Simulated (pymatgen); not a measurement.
# TaAs₂: neutron powder diffraction

TaAs₂ is monoclinic, space group C2/m (No. 12). This is a computed pattern, not a measured one: kinematic neutron intensities for neutrons of 1 Å from 1° to 35°, with the atoms at rest, nuclear scattering alone. Lines under 0.5 % of the strongest are left out.

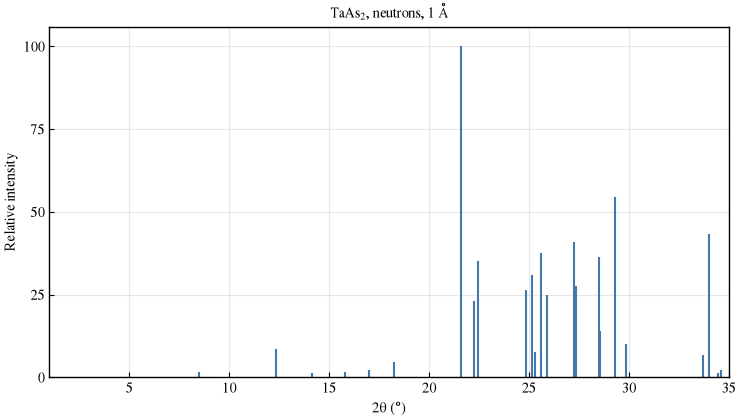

**Which spacing of lattice planes gives the strongest line?** d = λ / (2 sin θ) = 1.0000 / (2 × sin 10.800°) = 2.668 Å; the planes are (111).

**Where would the line at 29.28° stand with neutrons of 1.8 Å?** The spacing stays at 1.978 Å, so sin θ = 1.8 / (2 × 1.978) = 0.4550 and 2θ = 54.1°.

Cost of the run (pymatgen, neutron powder pattern, TaAs2): 1.9 s of wall time on 1 thread of Arm Neoverse V2, shared host.
